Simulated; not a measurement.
# V_O (0) in a 24-atom cell of ScOF (P2_1/c), part 2 of 2

One charge state (0) of a vacancy in ScOF (P2_1/c), run in a cell of 24 host atoms with 1 O taken out.

Plane-wave PAW DFT, LDA; relaxation and single points of a defect supercell.

So far: The structure; Relaxation, LDA.

## Step 3: Single point on the relaxed structure

Level of this step: plane-wave PAW DFT, LDA; single point of a neutral defect supercell on the structure relaxed with LDA; PAW set soft_1.

This run also reports how far each state near the gap is spread.

File q0.point/input.yaml:

```yaml
crystal:
  checkpoint: "../q0.relax.run"
  host: checkpoint
basis:
  ecutwfc: 420
  xc_grid: 2
hamiltonian:
  xc: lda
  pseudopotentials: { kind: paw, paw: { folder: soft_1 }, xc_functional: pbe }
kpoints:
  mp_grid: { grid: [1, 1, 1], shift: [0.25, 0.25, 0.25] }
scf:
  occupations: { method: fixed }
  max_iter: 60
output:
  forces: true
  eigenvalues: true
  charged_corrections:
    epsilon: [[3.35, 0.0, -0.09], [0.0, 4.07, 0.0], [-0.09, 0.0, 3.97]]
    static_epsilon: [[8.55, 0.0, -0.76], [0.0, 13.84, 0.0], [-0.76, 0.0, 12.78]]
    defect_position: [0.393491, 0.594603, 0.860237]
  eigenstates: { localisation: true }
  populations: true
  band_densities: [{ bands: [v1, v1] }, { bands: [c1, c1] }]
  write_density: true
  write_potential: true
  volumetric_format: npy
  elf: true
checkpoint:
  write: "../q0.point.run"
  compress: false
  write_wavefunctions: false
  write_every: 100000
```

On the command line:

```
dft run input.yaml --threads 4 --pin off --max-ram 15073MiB --backend cpu --events-out ev --progress --plain --runs-dir out
```

Numbers of over 12 decimals in the logs are rounded to 6 here.

Output:

```text
[...]
crystal.checkpoint: the structure is that of <dir>, a `relax` run, at its step 6: its result, under lda at a charge of 0 e; 23 atoms read, 0 with a starting moment; no density is read with it (checkpoint.read); crystal.structure_sha256 for this input is
[...]
Crystal: 23 atoms, lattice volume = 261.891 Å³
Basis set: ecut = 420 eV, 5067 PW (Γ), exchange–correlation on 100×90×100 points (8 copies of the dense FFT grid, shifted against one another)
Bands: 116, of which v1, the nominal top of the filled ones, is band 93 counted from 1 (92 counted from 0)
Symmetry: 1 space group operations
[...]
k-points: 1
[...]
SCF iter   1: F=—  HF=-27043.775317 eV  |F-HF|=—  |Δ(HF+E_count)|=         —  Δρ=3.64e-1  dr2=4.71e2  ethr=3.10e-3  ⟨swp⟩=5.0  Hψ=395  notcnv=0  defer=20
[...]
SCF iter  14: F=-26995.752826 eV  HF=-26995.752826 eV  |F-HF|=1.73e-8  |Δ(HF+E_count)|=   2.78e-8  Δρ=3.36e-6  dr2=2.90e-8  ethr=5.38e-11  ⟨swp⟩=21.0  Hψ=906  notcnv=0
SCF 1 converged in 14 iterations: F = -26995.752826 eV  dr2 = 2.90e-8
[...]
SCF converged after 14 iterations
Free energy (F): -26995.752826 eV
[...]
Internal energy: -26995.752826 eV  (E = F + TS)
E sigma→0 (E₀):  -26995.752826 eV
Fermi energy:    10.449088 eV
[...]
--- Forces (eV/Å), atoms counted from 1 ---
  atom   1  Sc     0.00064283     0.00149916    -0.00165804
  atom   2  Sc    -0.00175889    -0.00155272     0.00257288
  atom   3  Sc     0.00175691     0.00232691     0.00044718
  [... 1 atom left out ...]
  atom   5  Sc    -0.00071889     0.00042764     0.00154486
  [... 1 atom left out ...]
  atom   7  Sc     0.00096830    -0.00166657     0.00025383
  [... 1 atom left out ...]
  atom   9  O     -0.00129617    -0.00110025     0.00157535
  atom  10  O     -0.00123498    -0.00067587     0.00125722
  atom  11  O      0.00107106    -0.00085496    -0.00047159
  atom  12  O      0.00074067     0.00043754     0.00112558
  [... 4 atoms left out ...]
  atom  17  F     -0.00114449     0.00058903     0.00048563
  [... 4 atoms left out ...]
  atom  22  F      0.00014091     0.00000831    -0.00240865
  [... 1 atom left out ...]
  max |Σ_I F_I| component: 4.13e-5 eV/Å
--- Band table (eV) ---
[...]
--- Löwdin populations: 23 sites ---
  site symbol       q [e]
     0     Sc      9.8361
     1     Sc     10.0102
     2     Sc      9.9342
  [... 1 atom left out ...]
     4     Sc      9.9488
  [... 1 atom left out ...]
     6     Sc      9.9850
  [... 1 atom left out ...]
     8      O      6.6395
     9      O      6.6335
    10      O      6.6339
    11      O      6.6366
  [... 4 atoms left out ...]
    16      F      7.4627
  [... 4 atoms left out ...]
    21      F      7.4558
  [... 1 atom left out ...]
  spilling = 0.003509 (of n_electrons = 186.000000)
--- Band densities, each state counted as filled ---
  window                                       electrons  max residual (eV)  cut levels
  bands: [v1, v1]                               2.000000            6.5e-10           0
  bands: [c1, c1]                               2.000000             2.9e-4           0
```

Wall time 3.2 s (4 threads of Intel Xeon Platinum 8175M at 2.50GHz (Skylake/Cascade Lake), shared host); peak memory 0.52 GiB.

The column dr2 measures how far the density is from self-consistency, as an energy; F and HF (Harris–Foulkes) agree once it is small.

From eigenstates.tsv, first k-point; energies on the run's zero. The participation number counts the atoms that a state is spread over, of 23; bands count from 0.

```tsv
spin	band	energy (eV)	occupation	participation	largest share on	share
both	87	6.274	2.00	8.0	O15	0.22
both	88	6.425	2.00	9.3	O13	0.14
both	89	6.566	2.00	6.7	O13	0.29
both	90	6.747	2.00	8.6	O15	0.21
both	91	6.892	2.00	7.8	O14	0.20
both	92	10.449	2.00	7.2	Sc7	0.20
both	93	11.756	0.00	11.6	Sc4	0.16
both	94	11.897	0.00	11.2	Sc7	0.16
both	95	12.060	0.00	10.9	Sc1	0.19
both	96	12.225	0.00	8.5	Sc6	0.22
both	97	12.312	0.00	11.2	Sc3	0.15
```

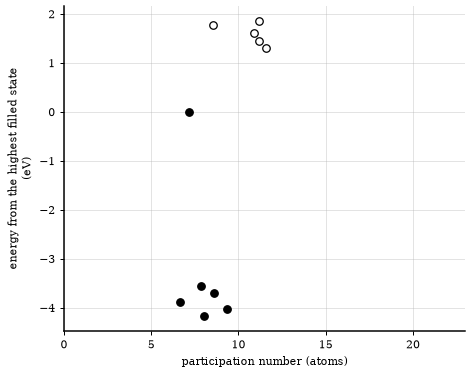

States next to the filling edge at the first k-point: energy against spread. Filled marks are occupied, open marks empty.

Under LDA at one point at (¼, ¼, ¼), the highest filled state is spread over 7 of 23 atoms, and the lowest empty one, 1.31 eV above it, is spread over 12 of 23 atoms.

Löwdin populations of the atoms near the centre, and their excess over far atoms of the same element, which can also hold differences between inequivalent host sites (the log counts sites from 0):

```tsv
atom	distance from the centre (Å)	electrons	excess
Sc5	2.06	9.949	0.115
Sc3	2.07	9.934	0.100
Sc7	2.07	9.985	0.151
Sc2	2.13	10.010	0.176
F22	2.48	7.456	-0.009
O10	2.49	6.634	0.001
O12	2.53	6.637	0.004
O11	2.54	6.634	0.001
```

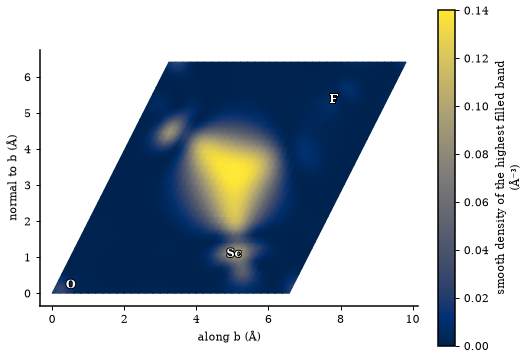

Smooth density of the highest filled band in the bc plane at fractional x = 0.393, through the centre, with atoms of Sc and O and F within 0.45 Å of it.

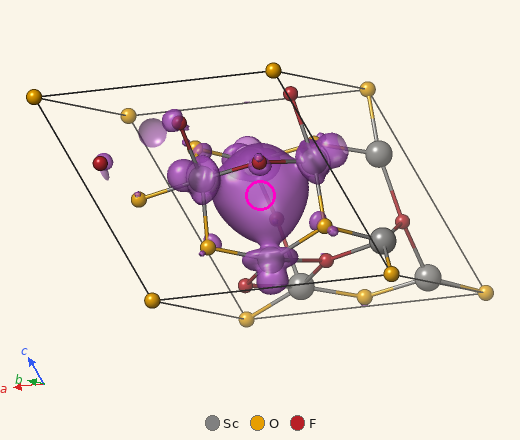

Surface of smooth density of the highest filled band = 0.03 Å⁻³, which holds about 70 % of the integral of its size. A ring marks the centre wherever it is empty. Bonds to atoms that aren't drawn are left out.

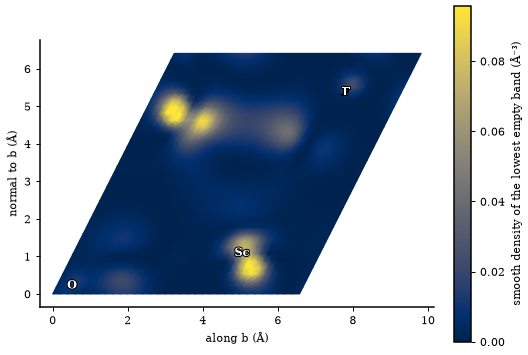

Smooth density of the lowest empty band in the bc plane at fractional x = 0.393, through the centre, with atoms of Sc and O and F within 0.45 Å of it.

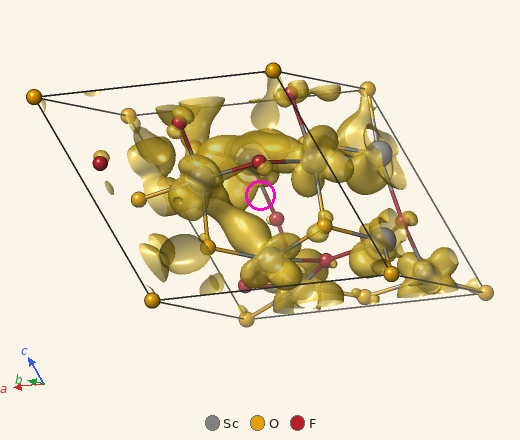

Surface of smooth density of the lowest empty band = 0.013 Å⁻³, which holds about 70 % of the integral of its size. A ring marks the centre wherever it is empty. Bonds to atoms that aren't drawn are left out.

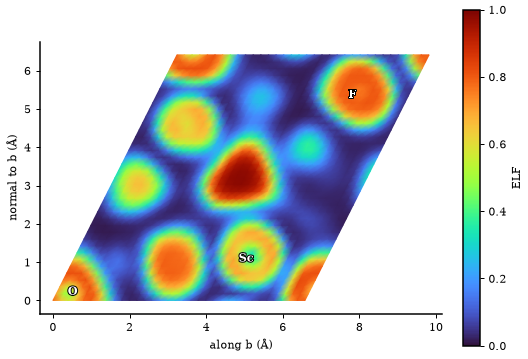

ELF in the bc plane at fractional x = 0.393, through the centre, with atoms of Sc and O and F within 0.45 Å of it. It is the smooth field of the valence electrons, not physical close to the nuclei.

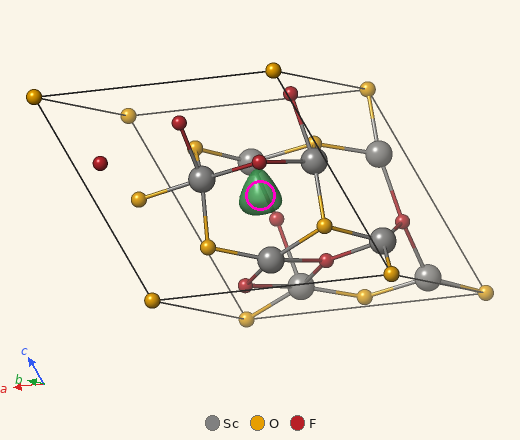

Surface of ELF = 0.85. A ring marks the centre wherever it is empty. Bonds to atoms that aren't drawn are left out.

## Step 4: A series in k-mesh

File q0.s0/input.yaml:

```yaml
crystal:
  checkpoint: "../q0.relax.run"
  host: checkpoint
basis:
  ecutwfc: 420
  xc_grid: 2
hamiltonian:
  xc: lda
  pseudopotentials: { kind: paw, paw: { folder: soft_1 }, xc_functional: pbe }
kpoints:
  mp_grid: { grid: [1, 1, 1] }
scf:
  occupations: { method: fermi_dirac, width: 0.01 }
  max_iter: 60
output:
  forces: true
  eigenvalues: true
  charged_corrections:
    epsilon: [[3.35, 0.0, -0.09], [0.0, 4.07, 0.0], [-0.09, 0.0, 3.97]]
    static_epsilon: [[8.55, 0.0, -0.76], [0.0, 13.84, 0.0], [-0.76, 0.0, 12.78]]
    defect_position: [0.393491, 0.594603, 0.860237]
checkpoint:
  write: "../q0.s0.run"
  compress: false
  write_wavefunctions: false
  write_every: 100000
```

Single points on the same structure, on Intel Xeon Platinum 8175M at 2.50GHz (Skylake/Cascade Lake), shared host:

```tsv
setting	threads	energy less the last (eV)	largest force (eV/Å)	SCF cycles	time	peak memory (GiB)
1x1x1 Gamma	4	0.2640	0.241	13	1.7 s	0.47
1x1x1 zone corner	4	-0.0616	0.264	13	1.9 s	0.52
2x2x2 Gamma	4	0.0011	0.155	13	5.7 s	1.0
2x2x2 shifted	4	-0.0002	0.157	13	6.4 s	0.87
3x3x3 Gamma	4	0.0000	0.154	13	19 s	1.1
```

## Step 5: Outcome

```json
{"charge": "0", "total moment": "none, the run has no spin polarisation", "energy gained in the first finished relaxation of this state as set up": "0.44 eV, from the randomly displaced start", "largest displacement from the ideal sites": "0.15 Å", "atoms nearest to the centre": "Sc 2.06, Sc 2.07, Sc 2.07, Sc 2.13, F 2.48, O 2.49, O 2.53, O 2.54 Å", "highest filled state at the first k-point": "spread over 7 of 23 atoms", "lowest empty state at the first k-point": "1.31 eV above it, spread over 12 of 23 atoms"}
```

What this shows: At charge 0 the cell relaxes by 0.44 eV from its start (a figure that depends in part on that start) in its first finished relaxation; after the last one (LDA) atoms stand up to 0.15 Å from the ideal sites; at the first k-point the highest filled state is spread over 7 of 23 atoms and the lowest empty one lies 1.31 eV above it. place-levels (LDA) holds charge 0 at 0 μB, and puts (+1/0) at 3.30 eV and (0/−1) at 4.60 eV above the valence top, with a gap of 4.54 eV. The energy fell by 0.439 eV from the randomly displaced start; against the sites as typed, F20 ends farthest off, by 0.15 Å, once the mean shift is taken out. Limits: one k-point off the zone centre stands for the whole zone; the images are only 6.6 Å apart; LDA makes the gap too small and tends to spread out bound carriers.

[Logs are printed without paths, hosts, clocks, repeated set-up lines and the standing remarks that a program may print on its own settings, such as how far it seeks lower states.]

[Hosts, paths, dates, database ids (printed as entryN), source tags and the programs' standing remarks are cut or masked in the printed files.]

[A defect's name tells the site on which it was built; relaxed atoms can leave that site.]

[For some hosts the program warned that the k-mesh of the response run may be too coarse for force constants and the static dielectric constant; such warnings are not shown here.]
